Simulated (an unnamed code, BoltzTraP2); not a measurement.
**Band extrema and thermoelectric coefficients of AlN**

How do electrons and holes move in AlN? Find the band edges, their curvature and the transport coefficients against doping.

Calculated with the unnamed code; DFT PBEsol, scalar-relativistic, plane waves, PAW.

## Step 1: Starting point

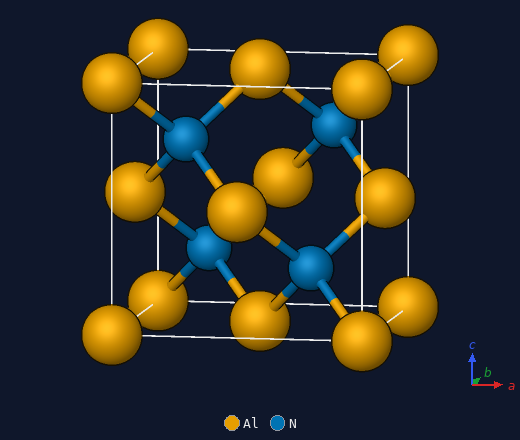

The cell as given, slightly off an axis (aluminium orange, nitrogen blue). This picture shows the conventional cell, with its axes. Bonds to atoms that aren't drawn are left out. Some periodic images of atoms are drawn too.

## Step 2: A first look on a coarse mesh

A coarse mesh with broad smearing shows cheaply whether there is a gap and how far the cell is from rest. The later settings follow from it.

The input, input.yaml:

```yaml
crystal:
  lattice:
    - [0.0, 2.183994, 2.183994]
    - [2.183994, 0.0, 2.183994]
    - [2.183994, 2.183994, 0.0]
  atoms:
    - { symbol: Al, position: [0.0, 0.0, 0.0] }
    - { symbol: "N", position: [0.25, 0.25, 0.25] }
kpoints:
  mp_grid: { grid: [8, 8, 8] }
hamiltonian:
  xc: pbesol
scf:
  occupations: { method: gaussian, width: 0.05 }
output:
  forces: true
  stress: true
  eigenvalues: true
```

Run with:

```
$ dft run input.yaml --threads 4 --pin off --max-ram 9216MiB --backend cpu --events-out ev --progress --plain --runs-dir out
```

Numbers of over 12 decimals in the logs are rounded to 6 here.

The program printed:

```text
Engine: dft, aarch64-unknown-linux-gnu
Pseudopotentials: kind: paw
Pseudopotential: Al, paw, valence charge 3, recommended cutoff 420 eV (normal), Al.paw
Pseudopotential: N, paw, valence charge 5, recommended cutoff 420 eV (normal), N.paw
Functional definition: PBEsol
  exchange = pbesol_x
  correlation = pbesol_c
Crystal: 2 atoms, lattice volume = 20.835 Å³
Basis set: ecut = 420 eV, 411 PW (Γ), exchange–correlation on 48×48×48 points (8 copies of the dense FFT grid, shifted against one another)
Bands: 8, of which v1, the nominal top of the filled ones, is band 4 counted from 1 (3 counted from 0)
Symmetry: 24 space group operations
Space group: F-43m (ITA 216), of the structure as read, at distance tolerance 2.8e-5 Å
k-points: 29 of 512 (time reversal used)
Non-local potential: Al, projectors of the file, l = 0: 2, l = 1: 2, l = 2: 1
Non-local potential: N, projectors of the file, l = 0: 2, l = 1: 2, l = 2: 1
PAW form: soft (Blöchl's): semilocal exchange-correlation on the pseudo side does not see the compensation charge
PAW frozen core: Al, regenerated for the run's functional, and the local potential with it (the file was generated under x = pbe(κ = 0.804, μ = 0.219515), c = pbe(β = 0.066725))
PAW frozen core: N, regenerated for the run's functional, and the local potential with it (the file was generated under x = pbe(κ = 0.804, μ = 0.219515), c = pbe(β = 0.066725))
PAW one-centre angular grid: Al, 110 points (default); XC on 64 Gauss nodes
PAW one-centre angular grid: N, 110 points (default); XC on 64 Gauss nodes
Initial density: superposition of atomic densities (neutral atoms: chi_scale 0, normalization atom), corrected by the library's trained network
Initial wavefunctions: pseudopotential atomic-orbital guess
Functional: x = pbesol(κ = 0.804, μ = 0.123457), c = pbesol(β = 0.046)
SCF iter   1: F=—  HF=-905.919225 eV  |F-HF|=—  |Δ(HF+E_count)|=         —  Δρ=9.90e-3  dr2=2.18e-2  ethr=1.77e-3  ⟨swp⟩=4.6  Hψ=1691  notcnv=0
preconditioner: auto → none  [insulator: Δε(μ)=3.050 eV  Ē_g=15.238 eV  σ=0.050 eV  W_gap=1.00  n_scr=0 (ndim 8)  ℏωp=23.0 eV  f_vac=0.000  D(μ)=0.00/eV (n_scr^D=0)  ε∞_Penn≈3.3]
SCF iter   2: F=—  HF=-905.913798 eV  |F-HF|=—  |Δ(HF+E_count)|=   5.43e-3  Δρ=4.19e-3  dr2=2.83e-3  ethr=2.73e-4  ⟨swp⟩=2.7  Hψ=639  notcnv=0
SCF iter   3: F=—  HF=-905.912921 eV  |F-HF|=—  |Δ(HF+E_count)|=   8.76e-4  Δρ=6.12e-4  dr2=4.20e-5  ethr=3.54e-5  ⟨swp⟩=2.6  Hψ=376  notcnv=0
SCF iter   4: F=—  HF=-905.912952 eV  |F-HF|=—  |Δ(HF+E_count)|=   3.09e-5  Δρ=5.93e-5  dr2=2.60e-7  ethr=5.25e-7  ⟨swp⟩=1.6  Hψ=272  notcnv=0
iter 5 did not close the SCF: its close was put off for the readings that it lacked (scf_convergence_deferred on its scf_iter line)
SCF iter   5: F=-905.912953 eV  HF=-905.912953 eV  |F-HF|=1.04e-9  |Δ(HF+E_count)|=   1.19e-7  Δρ=6.48e-6  dr2=4.57e-9  ethr=3.25e-9  ⟨swp⟩=2.3  Hψ=347  notcnv=0
SCF iter   6: F=-905.912953 eV  HF=-905.912953 eV  |F-HF|=1.23e-11  |Δ(HF+E_count)|=  2.52e-10  Δρ=5.53e-7  dr2=3.94e-11  ethr=5.71e-11  ⟨swp⟩=1.4  Hψ=702  notcnv=0
SCF 1 converged in 6 iterations: F = -905.912953 eV  dr2 = 3.94e-11
  greatest PAW one-centre occupation: 0.786 electrons in one spin orbital (limit 2), on the N atom at site 1 (counted from 0), in its partial waves of l = 0
SCF converged after 6 iterations
Free energy (F): -905.912953 eV
Harris-Foulkes:  -905.912953 eV  (|F-HF|=1.23e-11)
Internal energy: -905.912953 eV  (E = F + TS)
E sigma→0 (E₀):  -905.912953 eV
Fermi energy:    8.470420 eV
--- Per-component energies (eV) ---
  E_band       = 14.539412
  E_kinetic    = 158.832904
  E_local      = -221.669409  (includes V_loc(G=0)·N_el)
  E_nonlocal   = 55.746318
  E_hartree    = 76.215834
  E_xc         = -100.695382
  E_vxc        = -107.464052  (∫ρ·V_xc dr)
  E_paw        = -577.787054  (= ΣΔE_a)
  E_vpaw       = -23.338029  (= ΣTr[D̂ρ^β])
  E_aug_tail   = 0.000094  (compensation charges beyond the density's cutoff)
  E_ewald      = -296.603495
  E_core_change = 0.047238  (= ΣΔE_core)
  E_smearing   = -0.000000  (= −TS)
  E_closure    = 0.000000  (closes the sum)
  Σ components = -905.912953   (vs F -905.912953, Δ=0.00e0)
--- Forces (eV/Å), atoms counted from 1 ---
  atom   1  Al     0.00000000    -0.00000000    -0.00000000
  atom   2  N     -0.00000000     0.00000000    -0.00000000
  max |Σ_I F_I| component: 2.22e-16 eV/Å
--- Stress (GPa, compression-positive) ---
        1.340156      -0.000000      -0.000000
       -0.000000       1.340156       0.000000
       -0.000000       0.000000       1.340156
  P = ⅓ Tr σ = 1.3402 GPa (13.402 kbar)
--- Band table (eV; the first three rows and the last of 29) ---
  k-point 0: bands = ["-8.0768", "6.8726", "6.8726", "6.8726", "10.9894", "19.3407", "19.3407", "19.3407"]
  k-point 1: bands = ["-7.8473", "5.6804", "6.7938", "6.7938", "11.9374", "18.7660", "19.5116", "19.5116"]
  k-point 2: bands = ["-7.2164", "3.5858", "6.6159", "6.6159", "13.2487", "17.7475", "19.0907", "19.0907"]
  k-point 28: bands = ["-5.2933", "3.0722", "3.3902", "4.1414", "12.8170", "18.1366", "18.7435", "18.9928"]
```

Elapsed: 0.37 s, on 4 threads of Arm Neoverse V1, shared host; peak memory 0.25 GiB.

Numbers from this step:

```yaml
free_energy: -905.9130 eV
pressure: 1.340 GPa
energy_per_atom: -452.9565 eV
volume_per_atom: 10.42 Å³
vbm_k: 0, 0, 0
cbm_k: 0, -0.5, -0.5
gap_on_the_ground_state_mesh: 3.196 eV
direct_gap_on_the_ground_state_mesh: 4.117 eV
```

The cell starts compressed (1.3 GPa), and the mesh shows a gap of 3.20 eV.

## Step 3: The cell as tabulated

The cell keeps its given size, so that the results do not carry the functional's error in volume. Symmetry or small forces leave the ions in place.

input.yaml, the sections that differ from step 2:

```yaml
kpoints:
  mp_grid: { grid: [10, 10, 10] }
scf:
  occupations: { method: gaussian, width: 0.02 }
output:
  forces: true
  stress: true
  eigenvalues: true
  populations: true
# crystal, hamiltonian: as in step 2
```

The program printed:

```text
[...]
Crystal: 2 atoms, lattice volume = 20.835 Å³
Basis set: ecut = 420 eV, 411 PW (Γ), exchange–correlation on 48×48×48 points (8 copies of the dense FFT grid, shifted against one another)
Bands: 8, of which v1, the nominal top of the filled ones, is band 4 counted from 1 (3 counted from 0)
Symmetry: 24 space group operations
[...]
k-points: 47 of 1000 (time reversal used)
[...]
SCF iter   1: F=—  HF=-905.919481 eV  |F-HF|=—  |Δ(HF+E_count)|=         —  Δρ=9.91e-3  dr2=2.19e-2  ethr=1.77e-3  ⟨swp⟩=4.9  Hψ=2779  notcnv=0
[...]
SCF iter   6: F=-905.913159 eV  HF=-905.913159 eV  |F-HF|=1.21e-11  |Δ(HF+E_count)|=  8.83e-10  Δρ=4.90e-7  dr2=2.09e-11  ethr=3.90e-11  ⟨swp⟩=1.1  Hψ=1143  notcnv=0
SCF 1 converged in 6 iterations: F = -905.913159 eV  dr2 = 2.09e-11
[...]
SCF converged after 6 iterations
Free energy (F): -905.913159 eV
[...]
Internal energy: -905.913159 eV  (E = F + TS)
E sigma→0 (E₀):  -905.913159 eV
Fermi energy:    8.470314 eV
[...]
--- Stress (GPa, compression-positive) ---
        1.349251      -0.000000       0.000000
       -0.000000       1.349251       0.000000
       -0.000000       0.000000       1.349251
  P = ⅓ Tr σ = 1.3493 GPa (13.493 kbar)
--- Band table (eV; the first three rows and the last of 47) ---
[...]
--- Löwdin populations: 2 sites ---
  site symbol       q [e]
     0     Al      1.9471
     1      N      5.9914
  spilling = 0.007692 (of n_electrons = 8.000000)
```

Elapsed: 0.55 s, on 4 threads; peak memory 0.27 GiB; 1.6 s of CPU time.

This step gave:

```yaml
free_energy: -905.9132 eV
pressure: 1.349 GPa
energy_per_atom: -452.9566 eV
```

At this level the gap is 3.20 eV on the k-mesh of the self-consistent run, which can miss the band edges.

## Step 4: Bands over the whole zone

A mesh of 24×24×24 points at fixed density shows where the extrema lie and feeds the interpolation.

input.yaml, the sections that differ from step 3:

```yaml
kpoints:
  mp_grid: { grid: [10, 10, 10] }
  band_path:
    path:
      - [[0.0, 0.0, 0.0], [-0.5, -0.5, 0.0], [-0.375, -0.375, 0.25]]
      - [[-0.375, 0.0, 0.375], [0.0, 0.0, 0.0], [0.0, 0.0, 0.5], [-0.5, -0.25, 0.25], [-0.5, -0.5, 0.0]]
    npoints: 8
scf:
  occupations: { method: gaussian, width: 0.01 }
  n_extra_bands: 8
output:
  eigenvalues: true
  boltztrap: { nscf_kmesh: [24, 24, 24] }
checkpoint:
  read: start.run
  write: ck
  compress: false
  write_wavefunctions: false
  write_every: 100000
# crystal, hamiltonian: as in step 3
```

The program printed:

```text
Warning: checkpoint.read: basis.xc_grid differs: saved 2, current 1 (points along each axis for each point of the dense box; where the key is left out runs that use forces, runs that use the stress, dielectric runs by a finite field, finite-displacement phonons, runs of phonons.displacement_patterns under a GGA or a meta-GGA, phonons by method: dfpt, dielectric runs by the response, runs on support functions, runs on [...]
[...]
Crystal: 2 atoms, lattice volume = 20.835 Å³
Basis set: ecut = 420 eV, 411 PW (Γ)
Bands: 12, of which v1, the nominal top of the filled ones, is band 4 counted from 1 (3 counted from 0)
Symmetry: 24 space group operations
[...]
k-points: 47 of 1000 (time reversal used)
[...]
iter 1 solved again at ethr=4.59e-8 eV; its pass at ethr=3.10e-3 eV (dr2=3.67e-6 eV) is discarded
SCF iter   1: F=—  HF=-905.913122 eV  |F-HF|=—  |Δ(HF+E_count)|=         —  Δρ=1.13e-6  dr2=6.36e-11  ethr=4.59e-8  ⟨swp⟩=3.4  Hψ=5052  notcnv=0
eigensolver tolerance schedule: the retry pair's looser diagonalisation over-reported the residual by 57670.48 of it (diagonalisation noise at 5.82 of the residual, at the tolerance the schedule requests for it); recorded, not acted on — ethr = c·dr2/N_el stays at c = 1.0e-1
[...]
SCF iter   6: F=-905.913122 eV  HF=-905.913122 eV  |F-HF|=2.27e-13  |Δ(HF+E_count)|=  2.27e-13  Δρ=2.42e-10  dr2=5.26e-18  ethr=1.00e-12  ⟨swp⟩=1.0  Hψ=1316  notcnv=0
SCF 1 converged in 6 iterations: F = -905.913122 eV  dr2 = 5.26e-18
[...]
NSCF: frozen V_eff on 50 k-points
[...]
SCF converged after 6 iterations
Free energy (F): -905.913122 eV
[...]
Internal energy: -905.913122 eV  (E = F + TS)
E sigma→0 (E₀):  -905.913122 eV
Fermi energy:    8.470321 eV
[...]
--- Band table (eV; the first three rows and the last of 47) ---
  k-point 0: bands = [-8.0770, 6.8724, 6.8724, 6.8724, 10.9893, 19.3407, 19.3407, 19.3407, ... 4 higher]
  k-point 1: bands = [-7.9291, 6.0519, 6.8206, 6.8206, 11.6555, 18.9509, 19.4739, 19.4739, ... 4 higher]
  k-point 2: bands = [-7.5078, 4.4357, 6.6913, 6.6913, 12.7783, 18.1482, 19.3945, 19.3945, ... 4 higher]
  k-point 46: bands = [-5.2990, 2.7661, 3.7441, 4.2147, 12.4912, 17.6024, 19.1440, 19.4261, ... 4 higher]
```

The job ended after 2.3 s (4 threads; peak memory 0.29 GiB).

This step gave:

| Property | Result |
| --- | --- |
| free energy | -905.9131 eV |

Electronic bands along the path, in eV, zero at the Fermi level of the run; v1 is the highest filled band, c1 the lowest empty one:

```
    point     v3     v2     v1    c1
        Γ  -1.60  -1.60  -1.60  2.52
        X  -6.54  -3.39  -3.39  1.60
        U  -5.89  -5.28  -2.98  3.45
jump to K  -5.89  -5.28  -2.98  3.45
        Γ  -1.60  -1.60  -1.60  2.52
        L  -7.50  -2.08  -2.08  5.68
        W  -5.40  -5.08  -4.33  4.35
        X  -6.54  -3.39  -3.39  1.60
```

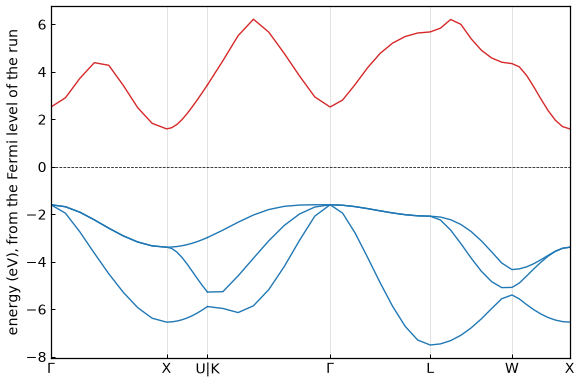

Electronic bands along the path; lines of filled and empty bands in two colours.

The path shows an indirect gap of 3.20 eV (valence top at Γ, conduction bottom at X). The least direct gap is 4.12 eV.

## Step 5: Curvature at the band edges

Central differences along 13 directions give the curvature at each extremum. Two step lengths are used, which the caption names.

input.yaml, the sections that differ from step 4:

```yaml
kpoints:
  mp_grid: { grid: [10, 10, 10] }
output:
  eigenvalues: true
  eigenstates:
    kpoints:
      - [0.0, -0.5, -0.5]
      - [0.0, -0.497219252, -0.497219252]
      - [0.002780748, -0.5, -0.497219252]
      - [0.002780748, -0.497219252, -0.5]
      - [0.001966285, -0.498033715, -0.496067429]
      - [-0.001966285, -0.498033715, -0.5]
      - [0.001966285, -0.496067429, -0.498033715]
      - [-0.001966285, -0.5, -0.498033715]
      [... 151 more points cut here ...]
# crystal, hamiltonian, scf, checkpoint: as in step 4
```

The program printed:

```text
[...]
Crystal: 2 atoms, lattice volume = 20.835 Å³
Basis set: ecut = 420 eV, 411 PW (Γ)
Bands: 12, of which v1, the nominal top of the filled ones, is band 4 counted from 1 (3 counted from 0)
Symmetry: 24 space group operations
[...]
k-points: 47 of 1000 (time reversal used)
[...]
SCF iter   6: F=-905.913122 eV  HF=-905.913122 eV  |F-HF|=2.27e-13  |Δ(HF+E_count)|=  2.27e-13  Δρ=2.42e-10  dr2=5.26e-18  ethr=1.00e-12  ⟨swp⟩=1.0  Hψ=1316  notcnv=0
SCF 1 converged in 6 iterations: F = -905.913122 eV  dr2 = 5.26e-18
[...]
SCF converged after 6 iterations
Free energy (F): -905.913122 eV
[...]
Internal energy: -905.913122 eV  (E = F + TS)
E sigma→0 (E₀):  -905.913122 eV
Fermi energy:    8.470321 eV
[...]
--- Band table (eV; the first three rows and the last of 47) ---
  k-point 0: bands = [-8.0770, 6.8724, 6.8724, 6.8724, 10.9893, 19.3407, 19.3407, 19.3407, ... 4 higher]
  k-point 1: bands = [-7.9291, 6.0519, 6.8206, 6.8206, 11.6555, 18.9509, 19.4739, 19.4739, ... 4 higher]
  k-point 2: bands = [-7.5078, 4.4357, 6.6913, 6.6913, 12.7783, 18.1482, 19.3945, 19.3945, ... 4 higher]
  k-point 46: bands = [-5.2990, 2.7661, 3.7441, 4.2147, 12.4912, 17.6024, 19.1440, 19.4261, ... 4 higher]
```

It took 1.2 s on 4 threads; peak memory 0.26 GiB; 4.2 s of CPU time.

Numbers from this step:

```
gap                             : 3.196 eV
least direct gap at the extrema : 4.117 eV
```

Principal masses from central differences at 0.008 and 0.03 1/Å; none where several bands meet, where no mass tensor could be fitted or where the gap at the point is too small for a parabola. Band extrema:

```
      band  point  k1    k2    k3  valleys in the zone  degeneracy  E - E_VBM (eV)  direct gap there (eV)  m1 (m_e)  m2 (m_e)  m3 (m_e)  DOS mass of one valley (m_e)  conductivity mass (m_e)  non-parabolicity (1/eV)
conduction      X   0  -0.5  -0.5                    3           1           3.196                  4.984     0.318     0.318     0.521                         0.375                    0.366                        -
conduction      Γ   0     0     0                    1           1           4.117                  4.117     0.286     0.286     0.286                         0.286                    0.286                        -
   valence      Γ   0     0     0                    1           3               0                  4.117         -         -         -                             -                        -                        -
```

Cartesian directions of the cell. Directional masses, by row:

```
      band  point  branch from the edge  offset from the edge (eV)  m along 100 (m_e)  m along 010 (m_e)  m along 001 (m_e)  m along 110 (m_e)  m along 101 (m_e)  m along 011 (m_e)  m along 111 (m_e)
conduction      X                     1                          0              0.521              0.318              0.318              0.395              0.395              0.318              0.366
conduction      Γ                     1                          0              0.286              0.286              0.286              0.286              0.286              0.286              0.286
   valence      Γ                     1                          0               1.43               1.43               1.43                  -                  -                  -               4.35
   valence      Γ                     2                          0               1.43               1.43               1.43               1.43               1.43               1.43               4.35
   valence      Γ                     3                          0              0.312              0.312              0.312              0.256              0.256              0.256              0.242
```

Band alignment, in eV, zero at the valence-band maximum:

```
              energy (eV)
conduction X         3.20
conduction Γ         4.12
   valence Γ         0.00
   valence Γ         0.00
   valence Γ         0.00
```

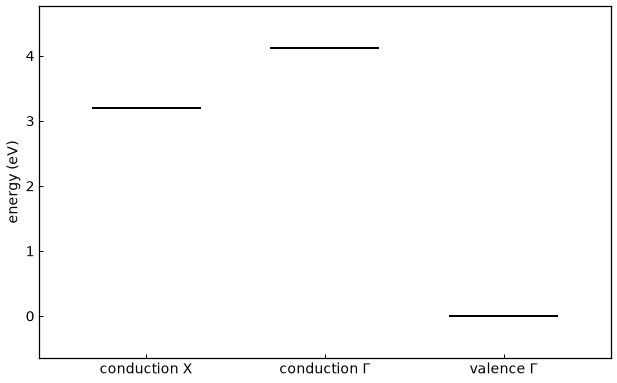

Band alignment.

The refined gap is 3.196 eV, within a few meV of the value on the ground-state mesh. The valence top is threefold here, which spin–orbit coupling would split.

(Part 1 of 3 ends here.)

[Launcher and loader lines and one remark on files are left out of these logs.]

[Logs are printed without paths, hosts, clocks, repeated set-up lines and the standing remarks that a program may print on its own settings, such as how far it seeks lower states.]

[Hosts, paths, dates, database ids (printed as entryN), source tags and the programs' standing remarks are cut or masked in the printed files.]
